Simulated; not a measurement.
# What AlPt (Pm-3m) distorts into

Which phase does AlPt (Pm-3m) fall into along its unstable mode, and how much energy does it gain?

Main program and level: unnamed code; DFT PBEsol, scalar-relativistic, plane waves, PAW; PAW set soft_1.

## Step 1: The structure

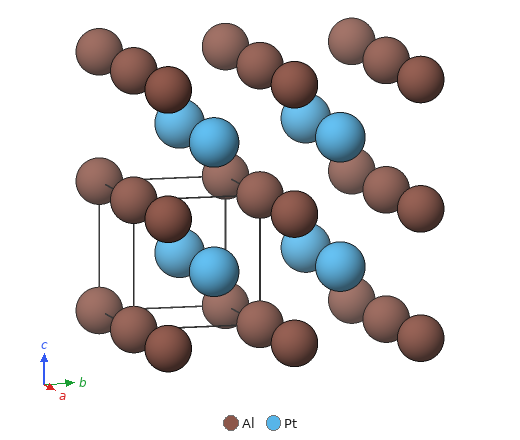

The cell as given, slightly off an axis (aluminium brown, platinum blue). 2×2×2 cells are drawn. Some periodic images of atoms are drawn too.

## Step 2: Phonons on a q mesh

The cell comes from relaxations at this level that are not shown. Stability and thermal properties need the whole zone. Linear response on a 4×4×4 q mesh gives force constants as far as a supercell of that size would.

Input file input.yaml:

```yaml
crystal:
  lattice:
    - [3.0602009801, 0.0, 0.0]
    - [0.0, 3.0602009801, 0.0]
    - [0.0, 0.0, 3.0602009801]
  atoms:
    - { symbol: Al, position: [0.0, 0.0, 0.0] }
    - { symbol: Pt, position: [0.5, 0.5, 0.5] }
kpoints:
  mp_grid: { grid: [16, 16, 16] }
hamiltonian:
  xc: pbesol
  pseudopotentials: { kind: paw, paw: { folder: soft_1 }, xc_functional: pbe }
scf:
  occupations: { method: methfessel_paxton, width: 0.2 }
output:
  eigenvalues: true
phonons:
  method: dfpt
  qmesh: [4, 4, 4]
  temperatures: { t_max: 1000, t_step: 50 }
  qpath:
    path:
      - [[0.0, 0.0, 0.0], [0.0, 0.5, 0.0], [0.5, 0.5, 0.0], [0.0, 0.0, 0.0], [0.5, 0.5, 0.5], [0.0, 0.5, 0.0]]
      - [[0.5, 0.5, 0.5], [0.5, 0.5, 0.0]]
    npoints: 10
```

Started as:

```console
> dft run input.yaml --threads 4 --pin off --max-ram 10240MiB --backend cpu --events-out ev --progress --plain --runs-dir out
```

Numbers of over 12 decimals in the logs are rounded to 6 here.

Log:

```text
Engine: dft, x86_64-unknown-linux-gnu
Pseudopotentials: kind: paw
Pseudopotential: Al, paw, valence charge 3, recommended cutoff 420 eV (normal), soft_1/Al.paw
Pseudopotential: Pt, paw, valence charge 18, recommended cutoff 420 eV (normal), soft_1/Pt.paw
Functional definition: PBEsol
  exchange = pbesol_x
  correlation = pbesol_c
Crystal: 2 atoms, lattice volume = 28.658 Å³
Basis set: ecut = 420 eV, 587 PW (Γ), exchange–correlation on 48×48×48 points (8 copies of the dense FFT grid, shifted against one another)
Bands: 15, of which v1, the nominal top of the filled ones, is band 11 counted from 1 (10 counted from 0)
Symmetry: 48 space group operations
k-points: 165 of 4096
Non-local potential: Al, projectors of the file, l = 0: 2, l = 1: 2, l = 2: 1
Non-local potential: Pt, projectors of the file, l = 0: 3, l = 1: 2, l = 2: 2, l = 3: 1
PAW form: soft (Blöchl's): semilocal exchange-correlation on the pseudo side does not see the compensation charge
PAW frozen core: Al, regenerated for the run's functional, and the local potential with it (the file was generated under x = pbe(κ = 0.804, μ = 0.219515), c = pbe(β = 0.066725))
PAW frozen core: Pt, regenerated for the run's functional, and the local potential with it (the file was generated under x = pbe(κ = 0.804, μ = 0.219515), c = pbe(β = 0.066725))
PAW one-centre angular grid: Al, 110 points (default); XC on 64 Gauss nodes
PAW one-centre angular grid: Pt, 590 points (default); XC on 64 Gauss nodes
Initial density: superposition of atomic densities (chi_scale 0.1, normalization cell, long waves kept (reshape's long-wave potential 0.00 eV rms))
Initial wavefunctions: pseudopotential atomic-orbital guess
Functional: x = pbesol(κ = 0.804, μ = 0.123457), c = pbesol(β = 0.046)
SCF iter   1: F=—  HF=-12912.590213 eV  |F-HF|=—  |Δ(HF+E_count)|=         —  Δρ=9.40e-2  dr2=3.04e0  ethr=3.10e-3  ⟨swp⟩=4.2  Hψ=11320  notcnv=0
preconditioner: auto → none  [metal: Δε(μ)=0.019 eV  Ē_g=10.081 eV  σ=0.200 eV  W_gap=0.08  n_scr=6 (ndim 8)  ℏωp=25.0 eV  f_vac=0.000  D(μ)=0.87/eV (n_scr^D=6)  sad-step TF]
SCF iter   2: F=—  HF=-12912.092635 eV  |F-HF|=—  |Δ(HF+E_count)|=   4.98e-1  S|Δr|=    0.00e0  Δρ=5.64e-2  dr2=1.13e0  ethr=3.10e-3  ⟨swp⟩=2.3  Hψ=4641  notcnv=0  defer=31
SCF iter   3: F=—  HF=-12911.804959 eV  |F-HF|=—  |Δ(HF+E_count)|=   2.88e-1  S|Δr|=    0.00e0  Δρ=4.29e-3  dr2=6.64e-3  ethr=3.10e-3  ⟨swp⟩=2.0  Hψ=4012  notcnv=0  defer=31
SCF iter   4: F=—  HF=-12911.803580 eV  |F-HF|=—  |Δ(HF+E_count)|=   1.38e-3  S|Δr|=    0.00e0  Δρ=4.02e-4  dr2=3.20e-5  ethr=3.16e-5  ⟨swp⟩=1.0  Hψ=3798  notcnv=0  defer=32
SCF iter   5: F=—  HF=-12911.803573 eV  |F-HF|=—  |Δ(HF+E_count)|=   6.74e-6  S|Δr|=    0.00e0  Δρ=1.04e-4  dr2=2.44e-6  ethr=1.52e-7  ⟨swp⟩=2.2  Hψ=3664  notcnv=0  defer=32
SCF iter   6: F=—  HF=-12911.803575 eV  |F-HF|=—  |Δ(HF+E_count)|=   1.69e-6  S|Δr|=    0.00e0  Δρ=6.01e-6  dr2=6.91e-9  ethr=1.16e-8  ⟨swp⟩=2.6  Hψ=3883  notcnv=0  defer=32
SCF iter   7: F=—  HF=-12911.803575 eV  |F-HF|=—  |Δ(HF+E_count)|=   3.62e-9  S|Δr|=    0.00e0  Δρ=5.07e-7  dr2=5.75e-11  ethr=3.29e-11  ⟨swp⟩=2.3  Hψ=4024  notcnv=0  defer=32
SCF iter   8: F=-12911.803575 eV  HF=-12911.803575 eV  |F-HF|=3.64e-12  |Δ(HF+E_count)|=  2.36e-11  S|Δr|=    0.00e0  Δρ=3.34e-8  dr2=3.51e-13  ethr=1.00e-12  ⟨swp⟩=6.2  Hψ=10033  notcnv=0
SCF 1 converged in 8 iterations: F = -12911.803575 eV  dr2 = 3.51e-13
  greatest PAW one-centre occupation: 1.000 electrons in one spin orbital (limit 2), on the Pt atom at site 1 (counted from 0), in its partial waves of l = 0
phonons: the bands overlap, so this run is a metal and interpolates without the dipole-dipole term. If the crystal is really an insulator or semiconductor, its LO-TO splitting is missing
NSCF: frozen V_eff on 165 k-points
NSCF: frozen V_eff on 405 k-points
DFPT response loops at q = (0, 0, 0) (fractional): preconditioner auto → Kerker (q_TF=auto, 2.591 Å⁻¹) (partly filled bands, converged f_vac=0.000); β = 1.00, the filter's whole step (`scf.mixing.beta` (0.50) is not read by the response loops under this deck's `scf.mixing.preconditioner`; to damp them name `kerker` or `kerker_dos`, under which they read `scf.mixing.beta`, and type it under 1.00, their step now; both keys bind the ground state too); Broyden in place of MSR1
NSCF: frozen V_eff on 2592 k-points
DFPT response loops at q = (0, 0, 0.25) (fractional): mixed as the last ones told, above
NSCF: frozen V_eff on 1458 k-points
DFPT response loops at q = (0, 0, -0.5) (fractional): mixed as the last ones told, above
NSCF: frozen V_eff on 4608 k-points
DFPT response loops at q = (0, 0.25, 0.25) (fractional): mixed as the last ones told, above
NSCF: frozen V_eff on 2592 k-points
DFPT response loops at q = (0, 0.25, -0.5) (fractional): mixed as the last ones told, above
NSCF: frozen V_eff on 1458 k-points
DFPT response loops at q = (0, -0.5, -0.5) (fractional): mixed as the last ones told, above
NSCF: frozen V_eff on 4352 k-points
DFPT response loops at q = (0.25, 0.25, 0.25) (fractional): mixed as the last ones told, above
NSCF: frozen V_eff on 4608 k-points
DFPT response loops at q = (0.25, 0.25, -0.5) (fractional): mixed as the last ones told, above
NSCF: frozen V_eff on 2592 k-points
DFPT response loops at q = (0.25, -0.5, -0.5) (fractional): mixed as the last ones told, above
NSCF: frozen V_eff on 810 k-points
DFPT response loops at q = (-0.5, -0.5, -0.5) (fractional): mixed as the last ones told, above
SCF converged after 8 iterations
Stability not checked: this state was not tested for a lower state beside it, because cold or Methfessel-Paxton smearing, or corrected tetrahedra, fill the levels in a way that the test cannot read (fill_not_monotonic; see scf.lower_state_search)
Free energy (F): -12911.803575 eV
Harris-Foulkes:  -12911.803575 eV  (|F-HF|=3.64e-12)
Internal energy: -12911.804910 eV  (E = F + TS)
E sigma→0 (E₀):  -12911.803909 eV
Entropy (-TS):   0.001334 eV (0.667 meV/atom)
Fermi energy:    17.445589 eV
--- Per-component energies (eV) ---
  E_band       = -211.501499
  E_kinetic    = 624.319179
  E_local      = -2080.394109  (includes V_loc(G=0)·N_el)
  E_nonlocal   = 216.432100
  E_hartree    = 827.976120
  E_xc         = -270.674649
  E_vxc        = -303.260333  (∫ρ·V_xc dr)
  E_paw        = -9803.097835  (= ΣΔE_a)
  E_vpaw       = -324.551631  (= ΣTr[D̂ρ^β])
  E_aug_tail   = 0.001089  (compensation charges beyond the density's cutoff)
  E_ewald      = -2426.672975
  E_core_change = 0.306170  (= ΣΔE_core)
  E_smearing   = 0.001334  (= −TS)
  E_closure    = 0.000000  (closes the sum)
  Σ components = -12911.803575   (vs F -12911.803575, Δ=0.00e0)
--- Band table (eV; the first three rows and the last of 165) ---
  k-point 0: bands = [... 7 lower, 14.7399, 14.7399, 14.7399, 21.3494, 21.3494, 21.3494, 26.5510, 26.5510]
  k-point 1: bands = [... 7 lower, 14.6647, 14.6647, 14.7475, 20.8991, 21.4850, 21.4850, 26.4036, 26.7797]
  k-point 2: bands = [... 7 lower, 14.4629, 14.4629, 14.7695, 19.9043, 21.8679, 21.8679, 26.0050, 27.0067]
  k-point 164: bands = [... 7 lower, 16.1057, 16.1057, 18.1769, 19.1731, 19.1731, 19.1731, 22.4242, 23.6468]
--- Phonons (Γ-DFPT): 2 representative perturbations + reference (Σ response iterations 6) ---
  ASR residual: 4.135e-5 → 0.000e0 eV/Å²; symmetrization residual: 2.182e-6 eV/Å²
  ASR residual per site (eV/Å²): 2.75e-6 4.14e-5
  Γ frequencies (cm⁻¹): 0.00 0.00 0.00 223.97 223.97 223.97
--- Phonons (arbitrary-q DFPT): 10 irreducible q on the 4×4×4 mesh ---
  q = [0.0000, 0.0000, 0.0000] (star 1, of the zone-centre solve; hermiticity 9.98e-7, symmetrization 2.57e-12): -0.00 -0.00 0.00 223.97 223.97 223.97
  q = [0.0000, 0.0000, 0.2500] (star 6, 4 solved perturbations in 4032 linear systems a pass and spin channel, the states on 1296 of 4096 k-point pairs; hermiticity 1.18e-7, symmetrization 1.19e-12): 52.52 52.52 77.42 234.02 234.02 295.63
  q = [0.0000, 0.0000, -0.5000] (star 3, 4 solved perturbations in 2268 linear systems a pass and spin channel, the states on 729 of 4096 k-point pairs; hermiticity 5.95e-14, symmetrization 1.44e-12): 52.32 52.32 117.72 247.30 247.30 352.49
  q = [0.0000, 0.2500, 0.2500] (star 12, 4 solved perturbations in 7056 linear systems a pass and spin channel, the states on 2304 of 4096 k-point pairs; hermiticity 1.41e-7, symmetrization 5.95e-14): -26.45 59.88 74.88 232.06 259.06 305.46
  q = [0.0000, 0.2500, -0.5000] (star 12, 6 solved perturbations on 1296 of 4096 k-point pairs; hermiticity 3.80e-7, symmetrization 6.65e-15): 33.59 53.61 91.89 232.32 267.66 319.10
  q = [0.0000, -0.5000, -0.5000] (star 3, 4 solved perturbations in 2268 linear systems a pass and spin channel, the states on 729 of 4096 k-point pairs; hermiticity 5.21e-7, symmetrization 4.61e-14): 44.24 60.81 60.81 217.70 284.89 284.89
  q = [0.2500, 0.2500, 0.2500] (star 8, 2 solved perturbations on 2176 of 4096 k-point pairs; hermiticity 3.35e-7, symmetrization 1.65e-12): 21.53 21.53 68.61 264.86 264.86 286.54
  q = [0.2500, 0.2500, -0.5000] (star 12, 4 solved perturbations in 7056 linear systems a pass and spin channel, the states on 2304 of 4096 k-point pairs; hermiticity 4.27e-7, symmetrization 1.30e-12): 16.25 23.83 80.06 255.02 272.50 304.57
  q = [0.2500, -0.5000, -0.5000] (star 6, 4 solved perturbations in 4032 linear systems a pass and spin channel, the states on 1296 of 4096 k-point pairs; hermiticity 2.94e-7, symmetrization 2.79e-14): 38.03 70.75 70.75 260.95 291.79 291.79
  q = [-0.5000, -0.5000, -0.5000] (star 1, 2 solved perturbations on 405 of 4096 k-point pairs; hermiticity 1.96e-13, symmetrization 1.52e-12): 76.68 76.68 76.68 298.16 298.16 298.16
  sum rule: each row above includes the acoustic sum rule's correction from the zone centre's row sums; it moved no ω² by more than (0.24 cm⁻¹)²
  mesh force constants: q→R imaginary residual 2.92e-18; ASR residual 4.135e-5 → 0.000e0 eV/Å²; symmetrization residual 4.441e-15 eV/Å²
  interpolated dispersion: 62 rows × 6 modes
  density of states and harmonic sums: on the 20×20×20 q-mesh, interpolated from the force constants of a 4×4×4 supercell (no non-analytic term)
  largest difference from the sums on the solved wave vectors: F 2.90e-2 eV, S 4.05e-5 and C_V 1.16e-5 eV/K
  zero-point energy: 0.060033 eV/cell   skipped modes (ω ≤ 0): 31, of them read as no rigid motion or as one in doubt: 28 (1.005e-1 modes/cell left out, lowest -30.08 cm⁻¹)   left out of the sums: 1.68e-2 of the cell's modes: C_V's classical limit lies that fraction below 3 k_B per atom; for a crystal, a wire or a layer, F and S can be off by more, and a phonons.interpolated_qmesh denser along its periods is the remedy for the sampling
```

The job ended after 4.1 min (4 threads of Intel Xeon Platinum 8488C (Sapphire Rapids), shared host; peak memory 2.3 GiB).

Reading the cycles: dr2 is the Hartree energy of the density residual (eV), the measure of convergence; HF is the Harris–Foulkes estimate of the energy, which meets the free energy F at convergence.

Numbers from this step:

| Quantity | Value |
| --- | --- |
| volume per atom | 14.33 Å³ |
| gap on the k-mesh | 0 eV |
| sum-rule residual before enforcement | 4.14e-5 eV/Å² |
| lowest frequency on the path | -30.08 cm⁻¹ |
| point group | m-3m |
| highest frequency on the path or at a solved wavevector | 352.5 cm⁻¹ |
| highest optical mode at the zone centre (no LO-TO term) | 224.0 cm⁻¹ |
| lowest optical zone-centre mode | 224.0 cm⁻¹ |
| lowest mode on the q mesh (acoustic modes at Γ apart) | -26.45 cm⁻¹ |

Frequencies (cm⁻¹) solved at each irreducible wavevector; negative means imaginary. Frequencies by wavevector, by row:

```csv
q in reciprocal lattice units,star,mode 1,mode 2,mode 3,mode 4,mode 5,mode 6
0 0 0,1,0,0,0,224,224,224
0 0 0.25,6,52.5,52.5,77.4,234,234,295.6
0 0 -0.5,3,52.3,52.3,117.7,247.3,247.3,352.5
0 0.25 0.25,12,-26.4,59.9,74.9,232.1,259.1,305.5
0 0.25 -0.5,12,33.6,53.6,91.9,232.3,267.7,319.1
0 -0.5 -0.5,3,44.2,60.8,60.8,217.7,284.9,284.9
0.25 0.25 0.25,8,21.5,21.5,68.6,264.9,264.9,286.5
0.25 0.25 -0.5,12,16.2,23.8,80.1,255,272.5,304.6
0.25 -0.5 -0.5,6,38,70.8,70.8,260.9,291.8,291.8
-0.5 -0.5 -0.5,1,76.7,76.7,76.7,298.2,298.2,298.2
```

Interpolated from a 4×4×4 q mesh. Phonon branches along the path, in cm⁻¹:

```csv
point,branch 1,branch 2,branch 3,branch 4,branch 5,branch 6
Γ,0,0,0,224,224,224
X,52,52,118,247,247,352
M,44,61,61,218,285,285
Γ,0,0,0,224,224,224
R,77,77,77,298,298,298
X,52,52,118,247,247,352
jump to R,77,77,77,298,298,298
M,44,61,61,218,285,285
```

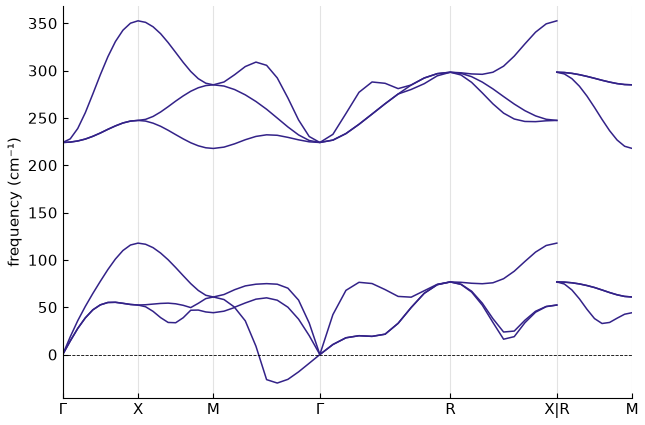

Phonon branches along the path.

Symmetry leaves 10 wavevectors to solve. The lowest mode among them, the acoustic zeros apart, lies at q = (0, 0.25, 0.25) and is imaginary, 26.4i cm⁻¹, so the energy falls along it. Between them the interpolated path dips to 30i cm⁻¹.

## Step 3: The mode frozen in, largest atomic shift 0 Å

The mode followed lies at q = (0, 0.25, 0.25) with frequency 26.5i cm⁻¹, the softest among the wavevectors solved. At small amplitude the distorted cell has space group no. 51 by a symmetry search on the positions. The undistorted cell that holds it gives the zero of energy on the same k mesh.

System of this step: AlPt. The structure is cubic, space group Pm-3m (No. 221). Conventional cell: a = 3.060 Å, b = 3.060 Å, c = 3.060 Å, α = 90.00°, β = 90.00°, γ = 90.00°. Nearest to Al lie 8 Pt at 2.65 Å. Nearest to Pt lie 8 Al at 2.65 Å. Farther neighbours are not listed.

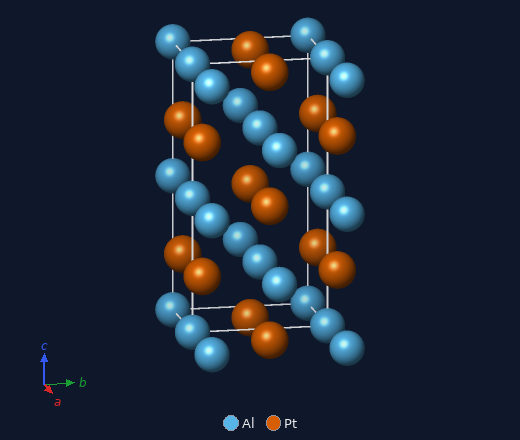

The cell of this step (aluminium blue, platinum orange). 2×1×1 cells are drawn. Some periodic images of atoms are drawn too.

input.yaml, the sections that differ from step 2:

```yaml
crystal:
  lattice:
    - [3.0602009801, 0.0, 0.0]
    - [0.0, 3.0602009801, -3.0602009801]
    - [0.0, 6.1204019603, 6.1204019603]
  atoms:
    - { symbol: Al, position: [0.0, 0.5, 0.25] }
    - { symbol: Al, position: [0.0, 0.0, 0.5] }
    - { symbol: Al, position: [0.0, 0.5, 0.75] }
    - { symbol: Al, position: [0.0, 0.0, 0.0] }
    - { symbol: Pt, position: [0.5, 0.0, 0.25] }
    - { symbol: Pt, position: [0.5, 0.5, 0.5] }
    - { symbol: Pt, position: [0.5, 0.0, 0.75] }
    - { symbol: Pt, position: [0.5, 0.5, 0.0] }
kpoints:
  mp_grid: { grid: [12, 8, 4] }
output:
  forces: true
  stress: true
  eigenvalues: true
# hamiltonian, scf: as in step 2
# phonons: removed
```

Log:

```text
[...]
Crystal: 8 atoms, lattice volume = 114.633 Å³
Basis set: ecut = 420 eV, 2253 PW (Γ), exchange–correlation on 48×60×120 points (8 copies of the dense FFT grid, shifted against one another)
Bands: 51, of which v1, the nominal top of the filled ones, is band 42 counted from 1 (41 counted from 0)
Symmetry: 32 space group operations
[...]
k-points: 105 of 384
[...]
k-point 0: bands = [... 38 lower, 14.7351, 14.7403, 16.0243, 18.4664, 18.5968, 18.5968, 19.6696, 19.6696, ... 5 higher]
  k-point 1: bands = [... 38 lower, 14.6482, 14.6884, 16.3225, 17.7489, 18.8378, 19.4799, 19.5304, 19.9179, ... 5 higher]
  k-point 2: bands = [... 38 lower, 14.5570, 14.5570, 16.9694, 16.9694, 19.3222, 19.3222, 20.3420, 20.3420, ... 5 higher]
  k-point 104: bands = [... 38 lower, 15.1747, 15.1747, 16.4917, 16.4917, 16.4917, 16.4917, 19.6705, 19.6705, ... 5 higher]
[key lines of the parts left out:]
SCF converged after 7 iterations
Free energy (F): -51647.213420 eV
Fermi energy:    17.458000 eV
P = ⅓ Tr σ = -0.0603 GPa (-0.603 kbar)
```

The job ended after 5.6 s (4 threads; peak memory 0.77 GiB).

Numbers from this step:

```
pressure                         : -0.06028 GPa
energy from the undistorted cell : 0 meV/atom
```

The run ends at a pressure of -0.06 GPa.

## Step 4: The mode frozen in, largest atomic shift 0.14 Å

The atoms are moved along the unstable eigenvector, the largest shift by 0.14 Å, with the cell fixed.

input.yaml, the sections that differ from step 3:

```yaml
crystal:
  lattice:
    - [3.0602009801, 0.0, 0.0]
    - [0.0, 3.0602009801, -3.0602009801]
    - [0.0, 6.1204019603, 6.1204019603]
  atoms:
    - { symbol: Al, position: [0.0, 0.5, 0.25] }
    - { symbol: Al, position: [0.0, -0.0268135454, 0.5] }
    - { symbol: Al, position: [0.0, 0.5, 0.75] }
    - { symbol: Al, position: [0.0, 0.0268135454, 0.0] }
    - { symbol: Pt, position: [0.5, 0.0, 0.25] }
    - { symbol: Pt, position: [0.5, 0.467650834, 0.5] }
    - { symbol: Pt, position: [0.5, 0.0, 0.75] }
    - { symbol: Pt, position: [0.5, 0.532349166, 0.0] }
output:
  forces: true
  stress: true
  eigenvalues: true
  write_density: true
  write_potential: true
  elf: true
  volumetric_format: npy
# kpoints, hamiltonian, scf: as in step 3
```

Log:

```text
[...]
Crystal: 8 atoms, lattice volume = 114.633 Å³
Basis set: ecut = 420 eV, 2253 PW (Γ), exchange–correlation on 48×60×120 points (8 copies of the dense FFT grid, shifted against one another)
Bands: 51, of which v1, the nominal top of the filled ones, is band 42 counted from 1 (41 counted from 0)
Symmetry: 8 space group operations
[...]
k-points: 105 of 384
[...]
k-point 0: bands = [... 38 lower, 14.7645, 14.7750, 15.9825, 18.0965, 18.4039, 18.9774, 19.5292, 19.7780, ... 5 higher]
  k-point 1: bands = [... 38 lower, 14.6974, 14.7005, 16.2773, 17.6160, 18.7361, 19.4659, 19.5062, 19.9003, ... 5 higher]
  k-point 2: bands = [... 38 lower, 14.6181, 14.6181, 16.9009, 16.9009, 19.2431, 19.2431, 20.0226, 20.0226, ... 5 higher]
  k-point 104: bands = [... 38 lower, 15.3335, 15.3335, 16.4902, 16.4902, 16.5056, 16.5056, 19.3850, 19.3850, ... 5 higher]
[key lines of the parts left out:]
SCF converged after 7 iterations
Free energy (F): -51647.217446 eV
Fermi energy:    17.464736 eV
P = ⅓ Tr σ = -0.0354 GPa (-0.354 kbar)
```

Run time: 6.4 s. Hardware: 4 threads; peak memory 0.78 GiB.

Numbers from this step:

* pressure: -0.03537 GPa
* energy from the undistorted cell: -0.29 meV/atom

The energy, extrapolated to zero smearing, is -0.29 meV/atom against the undistorted cell.

The run ends at a pressure of -0.04 GPa, with forces up to 0.0044 eV/Å.

## Step 5: Energy along the mode, all amplitudes (two of the runs are shown above)

An imaginary frequency means negative curvature, so the energy should fall and then rise again as anharmonic terms take over.

Numbers from this step:

```yaml
depth_at_the_lowest_point_sampled: 0.29 meV/atom
largest_atomic_shift_at_that_point: 0.14 Å
```

The energy from the parent by largest atomic shift:

```csv
largest atomic shift (Å),energy from the parent (meV/atom)
0.000,0
0.040,-0.06
0.080,-0.191
0.140,-0.29
0.220,0.489
0.320,5.62
```

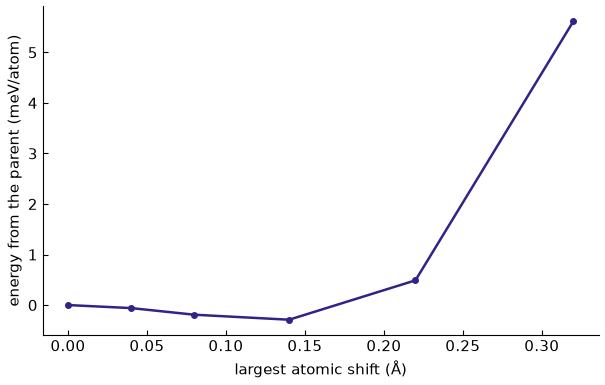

Energy from the parent, plotted against largest atomic shift.

Displacement at unit largest shift by atom:

```csv
atom,x (Å),y (Å),z (Å),size
Al1,0.000,0.000,0.000,0.000
Al2,0.000,-0.586,0.586,0.829
Al3,0.000,0.000,0.000,0.000
Al4,0.000,0.586,-0.586,0.829
Pt5,0.000,0.000,0.000,0.000
Pt6,0.000,-0.707,0.707,1.000
Pt7,0.000,0.000,0.000,0.000
Pt8,0.000,0.707,-0.707,1.000
```

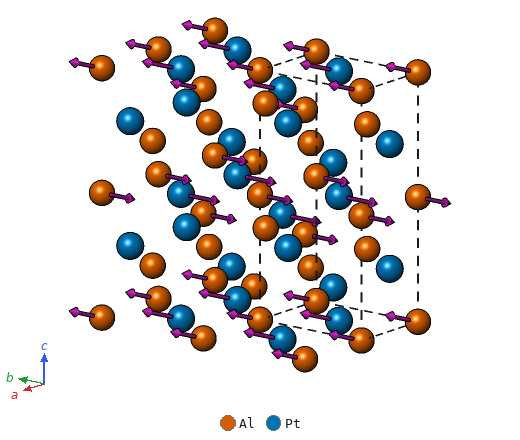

Displacement at unit largest shift as arrows, the longest 1.000 Å. 2×2×1 cells are drawn. Some periodic images of atoms are drawn too.

The lowest of the steps tried is at 0.14 Å, 0.29 meV/atom below the parent; the bottom of the well need not coincide with a step.

[end of part 1 of 3]

[Logs are printed without paths, hosts, clocks, repeated set-up lines and the standing remarks that a program may print on its own settings, such as how far it seeks lower states.]

[Hosts, paths, dates, database ids (printed as entryN), source tags and the programs' standing remarks are cut or masked in the printed files.]
